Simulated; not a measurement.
# TiPd: one cell under several functionals

How much do pressure and electronic structure of TiPd hang on the functional? The cell is held and solved under PBEsol, r²SCAN, PBE. Some runs scale the volume too.

Computed with an electronic-structure code (DFT, scalar-relativistic, functionals as named in each step, unless a step's input says otherwise).

### Step 1. The system as given

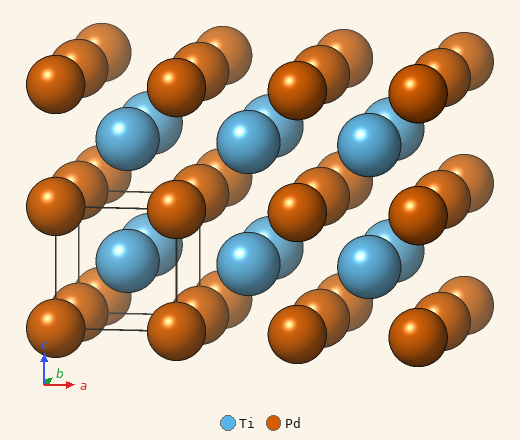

The starting structure, seen slightly off an axis (titanium blue, palladium orange). 3×2×2 cells are drawn. Atoms on the faces are drawn again on the opposite ones.

Structure file:

```
Ti Pd
1.0
     3.17580    0.00000    0.00000
     0.00000    3.17580    0.00000
     0.00000    0.00000    3.17580
Ti Pd
1 1
Cartesian
  1.5879 1.5879 1.5879
  0.0000 0.0000 0.0000
```

Atoms are numbered in the order of the input: Ti1, Pd2.

### Step 2. PBEsol, LAPW

input.yaml reads:

```yaml
crystal:
  lattice:
    - [3.1758, 0.0, 0.0]
    - [0.0, 3.1758, 0.0]
    - [0.0, 0.0, 3.1758]
  atoms:
    - { symbol: Ti, position: [0.5, 0.5, 0.5] }
    - { symbol: Pd, position: [0.0, 0.0, 0.0] }
kpoints:
  mp_grid: { grid: [13, 13, 13] }
  band_path:
    path:
      - [0.0, 0.0, 0.0]
      - [0.0, 0.5, 0.0]
      - [0.5, 0.5, 0.0]
      - [0.0, 0.0, 0.0]
      - [0.5, 0.5, 0.5]
      - [0.0, 0.5, 0.0]
      - [0.5, 0.5, 0.5]
      - [0.5, 0.5, 0.0]
    npoints: 5
scf:
  occupations: { method: fermi_dirac, width: 0.05 }
hamiltonian:
  xc: pbesol
  pseudopotentials: { kind: all_electron, lapw: { basis_error: 0.0005 } }
output:
  forces: true
  stress: true
  eigenvalues: true
```

The program printed, shortened:

```text
LAPW: plane waves up to 8.463 Å⁻¹, error target 5.0e-4 eV per atom; small_component_spin mean_spin; Ti in spheres of 1.345 Å, 12 of its electrons in bands, Dirac shells []; Pd in spheres of 1.405 Å, 28 of its electrons in bands, Dirac shells []
[...]
Pseudopotentials: kind: all_electron
Pseudopotential: Ti, LAPW, valence charge 12, Koelling and Harmon's equation, gaussian nucleus
Pseudopotential: Pd, LAPW, valence charge 28, Koelling and Harmon's equation, gaussian nucleus
Functional definition: PBEsol
[...]
Crystal: 2 atoms, lattice volume = 32.030 Å³
Basis set: ecut = 272.9074715952992 eV, 341 PW (Γ), exchange–correlation at level 2
Bands: 24, of which v1, the nominal top of the filled ones, is band 20 counted from 1 (19 counted from 0)
Symmetry: 48 space group operations
Space group: Pm-3m (ITA 221), of the structure as read, at distance tolerance 3.2e-5 Å
k-points: 84 of 2197
[...]
SCF iter   1: F=—  HF=-160454.151947 eV  |F-HF|=—  |Δ(HF+E_count)|=         —  Δρ=1.85e-1  dr2=1.98e1  ethr=4.95e-2  ⟨swp⟩=2.0  Hψ=13137  notcnv=0
[...]
the basis was enlarged: its passes take 181.9 KiB over the memory plan, 1 of 1 planned eigensolver slots
[...]
SCF iter  12: F=-160449.015900 eV  HF=-160449.015900 eV  |F-HF|=7.14e-8  |Δ(HF+E_count)|=   3.00e-7  Δρ=6.22e-6  dr2=2.29e-8  ethr=2.73e-9  ⟨swp⟩=2.0  Hψ=6132  notcnv=0
[...]
NSCF: frozen V_eff on 36 k-points
SCF converged after 12 iterations
Free energy (F): -160449.015900 eV
[...]
E sigma→0 (E₀):  -160449.003916 eV
Entropy (-TS):   -0.023967 eV (-11.984 meV/atom)
Fermi energy:    17.873666 eV
[...]
--- Forces (eV/Å), atoms counted from 1 ---
  atom   1  Ti    -0.00000000    -0.00000000    -0.00000000
  atom   2  Pd    -0.00000000     0.00000000     0.00000000
[...]
--- Stress (GPa, compression-positive) ---
       -6.361628      -0.000000       0.000000
       -0.000000      -6.361628       0.000000
        0.000000       0.000000      -6.361628
  P = ⅓ Tr σ = -6.3616 GPa (-63.616 kbar)
--- Band table (eV; the first three rows and the last of 84) ---
  k-point 0: bands = ["-307.5563", "-307.5563", "-307.5563", "-307.5439", "-307.5439", "-67.1356", "-39.4158", "-32.8564", "-32.8564", "-32.8564", "-15.6745", "-15.6745", "-15.6745", "10.5285", "12.7616", "12.7616", "14.8737", "14.8737", "14.8737", "18.3258", "18.3258", "20.0055", [...]
[...]
```

Wall time 29 s (1 thread, shared host).

Read from it: pressure -6.36 GPa; no gap.

### Step 3. PBEsol, PAW

Changes to input.yaml since step 2:

```diff
@@ -25,3 +25,3 @@
   xc: pbesol
-  pseudopotentials: { kind: all_electron, lapw: { basis_error: 0.0005 } }
+  pseudopotentials: { kind: paw }
 output:
@@ -30 +30,2 @@
   eigenvalues: true
+  efg: { contact_densities: true }
```

The program printed, shortened:

```text
Pd: output.efg is read without spin–orbit coupling, which moves field gradients at and beside such atoms by some per cent and up to a factor of two; PAW files take it under magnetization.noncollinear and magnetization.spin_orbit
[...]
Pseudopotentials: kind: paw
Pseudopotential: Ti, paw, valence charge 12, recommended cutoff 420 eV (normal)
Pseudopotential: Pd, paw, valence charge 18, recommended cutoff 420 eV (normal)
[... 1 set-up line as earlier in the session ...]
[...]
Crystal: 2 atoms, lattice volume = 32.030 Å³
Basis set: ecut = 420 eV, 619 PW (Γ), exchange–correlation on 48×48×48 points (8 copies of the dense FFT grid, shifted against one another)
Bands: 19, of which v1, the nominal top of the filled ones, is band 15 counted from 1 (14 counted from 0)
[... 2 set-up lines as earlier in the session ...]
k-points: 84 of 2197
[...]
  atom   1  Ti     0.00000000    -0.00000000    -0.00000000
  atom   2  Pd    -0.00000000    -0.00000000     0.00000000
[...]
--- Stress (GPa, compression-positive) ---
       -6.336417       0.000000       0.000000
        0.000000      -6.336417       0.000000
        0.000000       0.000000      -6.336417
  P = ⅓ Tr σ = -6.3364 GPa (-63.364 kbar)
--- PAW observables at the nuclei: V_zz in 10²¹ V/m², potentials from the cell's mean, atoms counted from 1 ---
  atom   1  Ti V_zz =    +0.000000   η = 0.0000   by run symmetry: forbidden
            electrostatic potential = -2534.341210 V   contact ρ = 56642.434273 e/Å³
  atom   2  Pd V_zz =    +0.000000   η = 0.0000   by run symmetry: forbidden
            electrostatic potential = -7251.049495 V   contact ρ = 864385.067146 e/Å³
--- Band table (eV; the first three rows and the last of 84) ---
  k-point 0: bands = ["-68.1489", "-40.4157", "-33.8652", "-33.8652", "-33.8652", "-16.6730", "-16.6730", "-16.6730", "9.5291", "11.7640", "11.7640", "13.8733", "13.8733", "13.8733", "17.3251", "17.3251", "19.0057", "19.0057", "19.0057"]
[...]
```

It took 5.2 s on 1 thread, shared host.

This run gives: pressure -6.34 GPa; no gap.

### Step 4. PBEsol, LAPW, volume × 0.96

input.yaml reads:

```yaml
crystal:
  lattice:
    - [3.1328785223, 0.0, 0.0]
    - [0.0, 3.1328785223, 0.0]
    - [0.0, 0.0, 3.1328785223]
  atoms:
    - { symbol: Ti, position: [0.5, 0.5, 0.5] }
    - { symbol: Pd, position: [0.0, 0.0, 0.0] }
kpoints:
  mp_grid: { grid: [13, 13, 13] }
scf:
  occupations: { method: fermi_dirac, width: 0.05 }
hamiltonian:
  xc: pbesol
  pseudopotentials: { kind: all_electron, lapw: { basis_error: 0.0005 } }
output:
  forces: true
  stress: true
  eigenvalues: true
```

The program printed, shortened:

```text
LAPW: plane waves up to 8.588 Å⁻¹, error target 5.0e-4 eV per atom; small_component_spin mean_spin; Ti in spheres of 1.326 Å, 12 of its electrons in bands, Dirac shells []; Pd in spheres of 1.387 Å, 28 of its electrons in bands, Dirac shells []
[...]
[... 4 set-up lines as earlier in the session ...]
[...]
Crystal: 2 atoms, lattice volume = 30.749 Å³
Basis set: ecut = 281.02113125576784 eV, 341 PW (Γ), exchange–correlation at level 2
Bands: 24, of which v1, the nominal top of the filled ones, is band 20 counted from 1 (19 counted from 0)
[... 1 set-up line as earlier in the session ...]
Space group: Pm-3m (ITA 221), of the structure as read, at distance tolerance 3.1e-5 Å
k-points: 84 of 2197
[...]
the basis was enlarged: its passes take 181.4 KiB over the memory plan, 1 of 1 planned eigensolver slots
[...]
SCF iter  12: F=-160449.042360 eV  HF=-160449.042360 eV  |F-HF|=4.20e-8  |Δ(HF+E_count)|=   9.08e-9  Δρ=7.81e-6  dr2=2.78e-8  ethr=5.04e-10  ⟨swp⟩=2.0  Hψ=6121  notcnv=0
[...]
SCF converged after 12 iterations
Free energy (F): -160449.042360 eV
[...]
E sigma→0 (E₀):  -160449.030581 eV
Entropy (-TS):   -0.023558 eV (-11.779 meV/atom)
Fermi energy:    18.798059 eV
[...]
--- Forces (eV/Å), atoms counted from 1 ---
  atom   1  Ti    -0.00000000     0.00000000     0.00000000
  atom   2  Pd    -0.00000000     0.00000000     0.00000000
[...]
--- Stress (GPa, compression-positive) ---
       -0.016446       0.000000       0.000000
        0.000000      -0.016446       0.000000
        0.000000       0.000000      -0.016446
  P = ⅓ Tr σ = -0.0164 GPa (-0.164 kbar)
--- Band table (eV; the first three rows and the last of 84) ---
[... band rows left out ...]
[...]
```

It took 26 s on 1 thread, shared host.

Result: pressure -0.02 GPa; no gap.

### Step 5. PBEsol, PAW, volume × 0.96

Changes to input.yaml since step 4:

```diff
@@ -14,3 +14,3 @@
   xc: pbesol
-  pseudopotentials: { kind: all_electron, lapw: { basis_error: 0.0005 } }
+  pseudopotentials: { kind: paw }
 output:
@@ -19 +19,2 @@
   eigenvalues: true
+  efg: { contact_densities: true }
```

The program printed, shortened:

```text
Pd: output.efg is read without spin–orbit coupling, which moves field gradients at and beside such atoms by some per cent and up to a factor of two; PAW files take it under magnetization.noncollinear and magnetization.spin_orbit
[...]
[... 4 set-up lines as earlier in the session ...]
[...]
Crystal: 2 atoms, lattice volume = 30.749 Å³
Basis set: ecut = 420 eV, 619 PW (Γ), exchange–correlation on 48×48×48 points (8 copies of the dense FFT grid, shifted against one another)
Bands: 19, of which v1, the nominal top of the filled ones, is band 15 counted from 1 (14 counted from 0)
[... 2 set-up lines as earlier in the session ...]
k-points: 84 of 2197
[...]
  atom   1  Ti     0.00000000    -0.00000000     0.00000000
  atom   2  Pd    -0.00000000     0.00000000    -0.00000000
[...]
--- Stress (GPa, compression-positive) ---
        0.009552       0.000000       0.000000
       -0.000000       0.009552       0.000000
        0.000000       0.000000       0.009552
  P = ⅓ Tr σ = 0.0096 GPa (0.096 kbar)
--- PAW observables at the nuclei: V_zz in 10²¹ V/m², potentials from the cell's mean, atoms counted from 1 ---
  atom   1  Ti V_zz =    +0.000000   η = 0.0000   by run symmetry: forbidden
            electrostatic potential = -2535.405495 V   contact ρ = 56642.931311 e/Å³
  atom   2  Pd V_zz =    -0.000000   η = 0.0000   by run symmetry: forbidden
            electrostatic potential = -7251.883370 V   contact ρ = 864389.641740 e/Å³
--- Band table (eV; the first three rows and the last of 84) ---
  k-point 0: bands = ["-67.4032", "-39.4595", "-33.1203", "-33.1203", "-33.1203", "-15.7161", "-15.7161", "-15.7161", "10.1956", "12.3576", "12.3576", "14.6150", "14.6150", "14.6150", "18.2338", "18.2338", "20.0188", "20.0188", "20.0188"]
[...]
```

It took 4.2 s on 1 thread, shared host.

This run gives: pressure 0.01 GPa; no gap.

### Step 6. r²SCAN, LAPW

input.yaml reads:

```yaml
crystal:
  lattice:
    - [3.1758, 0.0, 0.0]
    - [0.0, 3.1758, 0.0]
    - [0.0, 0.0, 3.1758]
  atoms:
    - { symbol: Ti, position: [0.5, 0.5, 0.5] }
    - { symbol: Pd, position: [0.0, 0.0, 0.0] }
kpoints:
  mp_grid: { grid: [13, 13, 13] }
  band_path:
    path:
      - [0.0, 0.0, 0.0]
      - [0.0, 0.5, 0.0]
      - [0.5, 0.5, 0.0]
      - [0.0, 0.0, 0.0]
      - [0.5, 0.5, 0.5]
      - [0.0, 0.5, 0.0]
      - [0.5, 0.5, 0.5]
      - [0.5, 0.5, 0.0]
    npoints: 5
scf:
  occupations: { method: fermi_dirac, width: 0.05 }
hamiltonian:
  xc: r2scan
  pseudopotentials: { kind: all_electron, lapw: { basis_error: 0.0005 } }
output:
  forces: true
  stress: true
  eigenvalues: true
```

The program printed, shortened:

```text
LAPW: plane waves up to 8.469 Å⁻¹, error target 5.0e-4 eV per atom; small_component_spin mean_spin; Ti in spheres of 1.346 Å, 12 of its electrons in bands, Dirac shells []; Pd in spheres of 1.405 Å, 28 of its electrons in bands, Dirac shells []
[...]
[... 3 set-up lines as earlier in the session ...]
Functional definition: r2SCAN
[...]
Crystal: 2 atoms, lattice volume = 32.030 Å³
Basis set: ecut = 273.27492770861426 eV, 341 PW (Γ), exchange–correlation at level 3
Bands: 24, of which v1, the nominal top of the filled ones, is band 20 counted from 1 (19 counted from 0)
[... 2 set-up lines as earlier in the session ...]
k-points: 84 of 2197
[...]
the basis was enlarged: its passes take 1.9 MiB over the memory plan, 1 of 1 planned eigensolver slots
[...]
SCF iter  12: F=-160565.824814 eV  HF=-160565.824814 eV  |F-HF|=1.38e-8  |Δ(HF+E_count)|=   2.02e-7  Δρ=8.73e-6  dr2=1.38e-8  dr2_τ=1.07e-10  ethr=2.40e-9  ⟨swp⟩=2.0  Hψ=6123  notcnv=0
[...]
NSCF: frozen V_eff on 36 k-points
SCF converged after 12 iterations
Free energy (F): -160565.824814 eV
[...]
E sigma→0 (E₀):  -160565.813983 eV
Entropy (-TS):   -0.021662 eV (-10.831 meV/atom)
Fermi energy:    18.011642 eV
[...]
--- Forces (eV/Å), atoms counted from 1 ---
  atom   1  Ti    -0.00000000     0.00000000    -0.00000000
  atom   2  Pd    -0.00000000     0.00000000    -0.00000000
[...]
--- Stress (GPa, compression-positive) ---
       -3.005825       0.000000       0.000000
        0.000000      -3.005825       0.000000
        0.000000       0.000000      -3.005825
  P = ⅓ Tr σ = -3.0058 GPa (-30.058 kbar)
--- Band table (eV; the first three rows and the last of 84) ---
[... band rows left out ...]
[...]
```

Wall time 34 s (1 thread, shared host).

Read from it: pressure -3.01 GPa; no gap.

(Part 1 of 2 ends here.)
